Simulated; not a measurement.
**P₂F (quartet): PBE, r2SCAN, PBE0, B3LYP, CAM-B3LYP over vertical spin and charge gaps and displaced geometries, cc-pVDZ**

Aim: run P₂F (quartet) with these functionals over vertical spin and charge gaps and displaced geometries, and hold them against the top wave-function level at the same points.

The runs use an electronic-structure code, Gaussian basis; cc-pVDZ, all electrons in the functionals.

Plan: PBE, r2SCAN, PBE0, B3LYP, CAM-B3LYP, at charge 0, quartet; charge 0, doublet; charge 0, sextet; charge 1, triplet; charge 1, quintet; displaced geometry v1; displaced geometry v2 (not every functional at every point).

33 further runs of the same task are left out: 11 for a known fault of the program, 10 that didn't finish, 12 set aside as unsound or not needed.

### 1 What is computed

The geometry is a PBE0/def2-TZVP stationary point (not a proven minimum).

3 atoms, charge 0, spin multiplicity 4.

Atoms are counted from 1 here; the program's logs count them from 0.

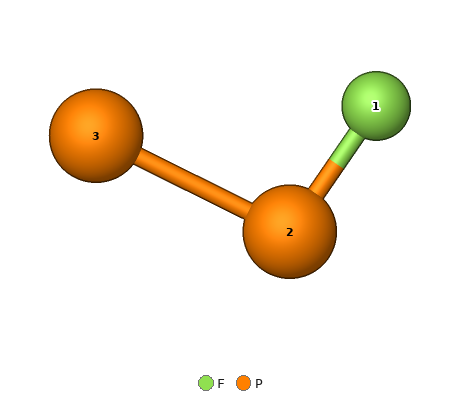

The structure; fluorine green, phosphorus orange; atoms are numbered from 1 in the order of the file.

Geometry (Å):

```xyz
3
FP2
F     0.00000   -0.77121    1.40686
P     0.00000    0.63763    0.63434
P     0.00000   -0.16459   -1.49727
```

No dispersion term is added. B3LYP takes the VWN-RPA correlation.

The geometry shown and the zero of energy belong to the point charge 0, quartet. The yardstick, UCCSDT(Q), and other wave-function levels (R restricted, U unrestricted, valence and pair active spaces) come from earlier runs.

### 2 PBE, charge 0, quartet

Input file in.yaml:

```yaml
crystal:
  periodic: [false, false, false]
  atoms:
    - {symbol: F, position_ang: [0.000000, -0.771205, 1.406859]}
    - {symbol: P, position_ang: [0.000000, 0.637627, 0.634340]}
    - {symbol: P, position_ang: [0.000000, -0.164593, -1.497266]}
basis:
  gaussian: {orbitals: cc-pVDZ}
magnetization: {spin_polarized: true, initial_magnetization: 3}
hamiltonian: {xc: {name: PBE}}
output: {orbitals: {seedname: orbitals}}
```

The run is started by

```console
$ dft run in.yaml --threads 1 --pin off --events-out ev --progress --plain --max-ram 2393MiB
```

The program printed, shortened:

```text
Functional definition: PBE
  name "PBE"
  cite "Perdew, Burke & Ernzerhof, Phys. Rev. Lett. 77, 3865 (1996) doi:10.1103/PhysRevLett.77.3865"
  parent pbe
[...]
515 factors; integrals over basis functions are off by at most 1.1e-3 eV
[...]
mean field -21280.81442310 eV, -782.0555053950 hartree, gradient 5.6e-5 eV, S^2 3.758447; 4 other end points of the search recorded, 0 dependent functions left out
reference -21280.81445080 eV, -782.0555064127 hartree; 21, 18 occupied and 29, 32 virtual orbitals, 515 factors
Total energy: -21280.81445080 eV, -782.0555064127 hartree
```

It took 7 s on 1 thread of Intel Xeon at 2.50GHz, shared host.

From the report: ⟨S²⟩ of the determinant 3.758 (pure quartet: 3.75).

### 3 PBE, charge 0, doublet

Edit in.yaml of step 2 so:

```diff
@@ -8,3 +8,3 @@
   gaussian: {orbitals: cc-pVDZ}
-magnetization: {spin_polarized: true, initial_magnetization: 3}
+magnetization: {spin_polarized: true, initial_magnetization: 1}
 hamiltonian: {xc: {name: PBE}}
```

Launched as before.

The program printed, shortened:

```text
Functional definition: PBE
  name "PBE"
  cite "Perdew, Burke & Ernzerhof, Phys. Rev. Lett. 77, 3865 (1996) doi:10.1103/PhysRevLett.77.3865"
  parent pbe
[...]
515 factors; integrals over basis functions are off by at most 1.1e-3 eV
[...]
mean field -21282.04870765 eV, -782.1008645154 hartree, gradient 4.0e-5 eV, S^2 0.823234; 5 other end points of the search recorded, 0 dependent functions left out
reference -21282.04873286 eV, -782.1008654420 hartree; 20, 19 occupied and 30, 31 virtual orbitals, 515 factors
Total energy: -21282.04873286 eV, -782.1008654420 hartree
```

It took 9.5 s on 1 thread of Intel Xeon at 2.50GHz, shared host.

From the report: ⟨S²⟩ of the determinant 0.823 (pure doublet: 0.75).

From charge 0, quartet: -119.1 kJ/mol.

### 4 PBE, charge 0, sextet

Edit in.yaml of step 3 so:

```diff
@@ -8,3 +8,3 @@
   gaussian: {orbitals: cc-pVDZ}
-magnetization: {spin_polarized: true, initial_magnetization: 1}
+magnetization: {spin_polarized: true, initial_magnetization: 5}
 hamiltonian: {xc: {name: PBE}}
```

Same command.

The program printed, shortened:

```text
Functional definition: PBE
  name "PBE"
  cite "Perdew, Burke & Ernzerhof, Phys. Rev. Lett. 77, 3865 (1996) doi:10.1103/PhysRevLett.77.3865"
  parent pbe
[...]
516 factors; integrals over basis functions are off by at most 1.1e-3 eV
[...]
mean field -21276.54868570 eV, -781.8987424367 hartree, gradient 1.2e-5 eV, S^2 8.751734; 3 other end points of the search recorded, 0 dependent functions left out
reference -21276.54871565 eV, -781.8987435373 hartree; 22, 17 occupied and 28, 33 virtual orbitals, 516 factors
Total energy: -21276.54871565 eV, -781.8987435373 hartree
```

Wall time 6.5 s (1 thread of Intel Xeon at 2.50GHz, shared host).

From the report: ⟨S²⟩ of the determinant 8.752 (pure sextet: 8.75).

From charge 0, quartet: +411.6 kJ/mol.

### 5 PBE, charge 1, triplet

Edit in.yaml of step 4 so:

```diff
@@ -8,3 +8,4 @@
   gaussian: {orbitals: cc-pVDZ}
-magnetization: {spin_polarized: true, initial_magnetization: 5}
+total_charge: 1
+magnetization: {spin_polarized: true, initial_magnetization: 2}
 hamiltonian: {xc: {name: PBE}}
```

The command is unchanged.

The program printed, shortened:

```text
Functional definition: PBE
  name "PBE"
  cite "Perdew, Burke & Ernzerhof, Phys. Rev. Lett. 77, 3865 (1996) doi:10.1103/PhysRevLett.77.3865"
  parent pbe
[...]
515 factors; integrals over basis functions are off by at most 1.1e-3 eV
[...]
mean field -21272.82891783 eV, -781.7620434890 hartree, gradient 1.7e-5 eV, S^2 2.005392; 10 other end points of the search recorded, 0 dependent functions left out
reference -21272.82894149 eV, -781.7620443585 hartree; 20, 18 occupied and 30, 32 virtual orbitals, 515 factors
Total energy: -21272.82894149 eV, -781.7620443585 hartree
```

It took 12 s on 1 thread of Intel Xeon at 2.50GHz, shared host.

From the report: ⟨S²⟩ of the determinant 2.005 (pure triplet: 2.00).

From charge 0, quartet: +770.5 kJ/mol.

### 6 PBE, charge 1, quintet

Edit in.yaml of step 5 so:

```diff
@@ -9,3 +9,3 @@
 total_charge: 1
-magnetization: {spin_polarized: true, initial_magnetization: 2}
+magnetization: {spin_polarized: true, initial_magnetization: 4}
 hamiltonian: {xc: {name: PBE}}
```

Launched as before.

The program printed, shortened:

```text
Functional definition: PBE
  name "PBE"
  cite "Perdew, Burke & Ernzerhof, Phys. Rev. Lett. 77, 3865 (1996) doi:10.1103/PhysRevLett.77.3865"
  parent pbe
[...]
515 factors; integrals over basis functions are off by at most 1.1e-3 eV
[...]
mean field -21271.28198702 eV, -781.7051948302 hartree, gradient 2.8e-5 eV, S^2 6.003392; 0 other end points of the search recorded, 0 dependent functions left out
reference -21271.28201351 eV, -781.7051958038 hartree; 21, 17 occupied and 29, 33 virtual orbitals, 515 factors
Total energy: -21271.28201351 eV, -781.7051958038 hartree
```

Wall time 3.2 s (1 thread of Intel Xeon at 2.50GHz, shared host).

From the report: ⟨S²⟩ of the determinant 6.003 (pure quintet: 6.00).

From charge 0, quartet: +919.7 kJ/mol.

### 7 PBE, displaced geometry v1

Input file in.yaml:

```yaml
crystal:
  periodic: [false, false, false]
  atoms:
    - {symbol: F, position_ang: [-0.017716, -0.781546, 1.431700]}
    - {symbol: P, position_ang: [-0.018549, 0.611144, 0.648028]}
    - {symbol: P, position_ang: [0.029415, -0.131766, -1.526191]}
basis:
  gaussian: {orbitals: cc-pVDZ}
magnetization: {spin_polarized: true, initial_magnetization: 3}
hamiltonian: {xc: {name: PBE}}
output: {orbitals: {seedname: orbitals}}
```

Launched as before.

The program printed, shortened:

```text
Functional definition: PBE
  name "PBE"
  cite "Perdew, Burke & Ernzerhof, Phys. Rev. Lett. 77, 3865 (1996) doi:10.1103/PhysRevLett.77.3865"
  parent pbe
[...]
515 factors; integrals over basis functions are off by at most 1.1e-3 eV
[...]
mean field -21280.80138053 eV, -782.0550260894 hartree, gradient 6.1e-5 eV, S^2 3.758526; 6 other end points of the search recorded, 0 dependent functions left out
reference -21280.80140825 eV, -782.0550271079 hartree; 21, 18 occupied and 29, 32 virtual orbitals, 515 factors
Total energy: -21280.80140825 eV, -782.0550271079 hartree
```

Wall time 11 s (1 thread of Intel Xeon at 2.50GHz, shared host).

From the report: ⟨S²⟩ of the determinant 3.759 (pure quartet: 3.75).

From charge 0, quartet: +1.3 kJ/mol.

### 8 PBE, displaced geometry v2

Input file in.yaml:

```yaml
crystal:
  periodic: [false, false, false]
  atoms:
    - {symbol: F, position_ang: [0.096859, -0.765206, 1.401116]}
    - {symbol: P, position_ang: [-0.068015, 0.652000, 0.640191]}
    - {symbol: P, position_ang: [0.008605, -0.182644, -1.499595]}
basis:
  gaussian: {orbitals: cc-pVDZ}
magnetization: {spin_polarized: true, initial_magnetization: 3}
hamiltonian: {xc: {name: PBE}}
output: {orbitals: {seedname: orbitals}}
```

The command is unchanged.

The program printed, shortened:

```text
Functional definition: PBE
  name "PBE"
  cite "Perdew, Burke & Ernzerhof, Phys. Rev. Lett. 77, 3865 (1996) doi:10.1103/PhysRevLett.77.3865"
  parent pbe
[...]
516 factors; integrals over basis functions are off by at most 1.1e-3 eV
[...]
mean field -21280.84259042 eV, -782.0565405249 hartree, gradient 5.7e-5 eV, S^2 3.758462; 4 other end points of the search recorded, 0 dependent functions left out
reference -21280.84261816 eV, -782.0565415443 hartree; 21, 18 occupied and 29, 32 virtual orbitals, 516 factors
Total energy: -21280.84261816 eV, -782.0565415443 hartree
```

Wall time 8 s (1 thread of Intel Xeon at 2.50GHz, shared host).

From the report: ⟨S²⟩ of the determinant 3.758 (pure quartet: 3.75).

From charge 0, quartet: -2.7 kJ/mol.

### 9 r2SCAN, charge 0, quartet

Input file in.yaml:

```yaml
crystal:
  periodic: [false, false, false]
  atoms:
    - {symbol: F, position_ang: [0.000000, -0.771205, 1.406859]}
    - {symbol: P, position_ang: [0.000000, 0.637627, 0.634340]}
    - {symbol: P, position_ang: [0.000000, -0.164593, -1.497266]}
basis:
  gaussian: {orbitals: cc-pVDZ}
magnetization: {spin_polarized: true, initial_magnetization: 3}
hamiltonian: {xc: {name: r2SCAN}}
output: {forces: true}
```

Same command.

The program printed:

```text
Functional definition: r2SCAN
  name "r2SCAN"
  cite "Furness, Kaplan, Ning, Perdew & Sun, J. Phys. Chem. Lett. 11, 8208 (2020) doi:10.1021/acs.jpclett.0c02405"
  cite "Furness, Kaplan, Ning, Perdew & Sun, J. Phys. Chem. Lett. 11, 9248 (2020) doi:10.1021/acs.jpclett.0c03077"
  parent r2scan
  parameter k0 = 0.174
  parameter k1 = 0.065
  parameter a1 = 4.9479
  exchange = r2scan_x(k0 = k0, k1 = k1, a1 = a1)
  correlation = r2scan_c
515 factors; integrals over basis functions are off by at most 1.1e-3 eV
mean field evaluation 1: about -21288.5053 eV, gradient 1.6e1 eV
mean field evaluation 2: about -21285.3425 eV, gradient 3.5e1 eV
mean field evaluation 4: about -21289.3953 eV, gradient 8.5e-1 eV
mean field evaluation 8: about -21289.4004 eV, gradient 5.4e-2 eV
mean field evaluation 16: about -21289.4004 eV, gradient 2.1e-5 eV
mean field evaluation 32: about -21289.2529 eV, gradient 1.6e0 eV
mean field -21289.40043835 eV, -782.3710356355 hartree, gradient 2.1e-5 eV, S^2 3.767298; 5 other end points of the search recorded, 0 dependent functions left out
the calculation of the forces begins
reference -21289.40044561 eV, -782.3710359021 hartree; 21, 18 occupied and 29, 32 virtual orbitals, 515 factors
Total energy: -21289.40044561 eV, -782.3710359021 hartree
Atom 0 at     0.000000    -0.771205     1.406859 Å, force    -0.000000    -1.513093     0.811146 eV/Å
Atom 1 at     0.000000     0.637627     0.634340 Å, force     0.000000     1.660895    -0.450975 eV/Å
Atom 2 at     0.000000    -0.164593    -1.497266 Å, force    -0.000000    -0.147802    -0.360171 eV/Å
Dipole moment:    -0.000000     0.138682    -0.082233 e Å
```

Wall time 13 s (1 thread of Intel Xeon at 2.50GHz, shared host).

From the report: ⟨S²⟩ of the determinant 3.767 (pure quartet: 3.75).

### 10 r2SCAN, charge 0, doublet

Edit in.yaml of step 9 so:

```diff
@@ -8,4 +8,3 @@
   gaussian: {orbitals: cc-pVDZ}
-magnetization: {spin_polarized: true, initial_magnetization: 3}
+magnetization: {spin_polarized: true, initial_magnetization: 1}
 hamiltonian: {xc: {name: r2SCAN}}
-output: {forces: true}
```

Launched as before.

The program printed, shortened:

```text
Functional definition: r2SCAN
  name "r2SCAN"
  cite "Furness, Kaplan, Ning, Perdew & Sun, J. Phys. Chem. Lett. 11, 8208 (2020) doi:10.1021/acs.jpclett.0c02405"
  cite "Furness, Kaplan, Ning, Perdew & Sun, J. Phys. Chem. Lett. 11, 9248 (2020) doi:10.1021/acs.jpclett.0c03077"
  parent r2scan
[...]
515 factors; integrals over basis functions are off by at most 1.1e-3 eV
[...]
mean field -21290.47043929 eV, -782.4103574446 hartree, gradient 4.4e-5 eV, S^2 0.982896; 2 other end points of the search recorded, 0 dependent functions left out
reference -21290.47044619 eV, -782.4103576983 hartree; 20, 19 occupied and 30, 31 virtual orbitals, 515 factors
Total energy: -21290.47044619 eV, -782.4103576983 hartree
```

Run time: 11 s. Hardware: 1 thread of Intel Xeon at 2.50GHz, shared host.

From the report: ⟨S²⟩ of the determinant 0.983 (pure doublet: 0.75).

From charge 0, quartet: -103.2 kJ/mol.

### 11 r2SCAN, charge 0, sextet

Edit in.yaml of step 10 so:

```diff
@@ -8,3 +8,4 @@
   gaussian: {orbitals: cc-pVDZ}
-magnetization: {spin_polarized: true, initial_magnetization: 1}
+magnetization: {spin_polarized: true, initial_magnetization: 5}
 hamiltonian: {xc: {name: r2SCAN}}
+output: {forces: true}
```

Same command.

The program printed:

```text
Functional definition: r2SCAN
  name "r2SCAN"
  cite "Furness, Kaplan, Ning, Perdew & Sun, J. Phys. Chem. Lett. 11, 8208 (2020) doi:10.1021/acs.jpclett.0c02405"
  cite "Furness, Kaplan, Ning, Perdew & Sun, J. Phys. Chem. Lett. 11, 9248 (2020) doi:10.1021/acs.jpclett.0c03077"
  parent r2scan
  parameter k0 = 0.174
  parameter k1 = 0.065
  parameter a1 = 4.9479
  exchange = r2scan_x(k0 = k0, k1 = k1, a1 = a1)
  correlation = r2scan_c
516 factors; integrals over basis functions are off by at most 1.1e-3 eV
mean field evaluation 1: about -21284.1705 eV, gradient 1.4e1 eV
mean field evaluation 2: about -21280.2732 eV, gradient 3.5e1 eV
mean field evaluation 4: about -21285.0744 eV, gradient 2.6e0 eV
mean field evaluation 8: about -21285.1475 eV, gradient 1.1e-1 eV
mean field evaluation 16: about -21285.1478 eV, gradient 3.8e-4 eV
mean field evaluation 32: about -21285.1478 eV, gradient 1.2e-5 eV
mean field -21285.14783748 eV, -782.2147554361 hartree, gradient 3.5e-5 eV, S^2 8.753339; 3 other end points of the search recorded, 0 dependent functions left out
the calculation of the forces begins
reference -21285.14784539 eV, -782.2147557265 hartree; 22, 17 occupied and 28, 33 virtual orbitals, 516 factors
Total energy: -21285.14784539 eV, -782.2147557265 hartree
Atom 0 at     0.000000    -0.771205     1.406859 Å, force     0.000000    -1.965869    -0.234617 eV/Å
Atom 1 at     0.000000     0.637627     0.634340 Å, force     0.000000     4.516791     4.707647 eV/Å
Atom 2 at     0.000000    -0.164593    -1.497266 Å, force    -0.000000    -2.550922    -4.473030 eV/Å
Dipole moment:    -0.000000     0.143498    -0.165947 e Å
```

Wall time 15 s (1 thread of Intel Xeon at 2.50GHz, shared host).

From the report: ⟨S²⟩ of the determinant 8.753 (pure sextet: 8.75).

From charge 0, quartet: +410.3 kJ/mol.

### 12 r2SCAN, charge 1, triplet

Edit in.yaml of step 11 so:

```diff
@@ -8,4 +8,4 @@
   gaussian: {orbitals: cc-pVDZ}
-magnetization: {spin_polarized: true, initial_magnetization: 5}
+total_charge: 1
+magnetization: {spin_polarized: true, initial_magnetization: 2}
 hamiltonian: {xc: {name: r2SCAN}}
-output: {forces: true}
```

Launched as before.

The program printed, shortened:

```text
Functional definition: r2SCAN
  name "r2SCAN"
  cite "Furness, Kaplan, Ning, Perdew & Sun, J. Phys. Chem. Lett. 11, 8208 (2020) doi:10.1021/acs.jpclett.0c02405"
  cite "Furness, Kaplan, Ning, Perdew & Sun, J. Phys. Chem. Lett. 11, 9248 (2020) doi:10.1021/acs.jpclett.0c03077"
  parent r2scan
[...]
515 factors; integrals over basis functions are off by at most 1.1e-3 eV
[...]
mean field -21281.07705436 eV, -782.0651569158 hartree, gradient 3.2e-5 eV, S^2 2.009969; 8 other end points of the search recorded, 0 dependent functions left out
reference -21281.07706190 eV, -782.0651571928 hartree; 20, 18 occupied and 30, 32 virtual orbitals, 515 factors
Total energy: -21281.07706190 eV, -782.0651571928 hartree
```

It took 19 s on 1 thread of Intel Xeon at 2.50GHz, shared host.

From the report: ⟨S²⟩ of the determinant 2.010 (pure triplet: 2.00).

From charge 0, quartet: +803.1 kJ/mol.

(Continued in part 2 of 3.)
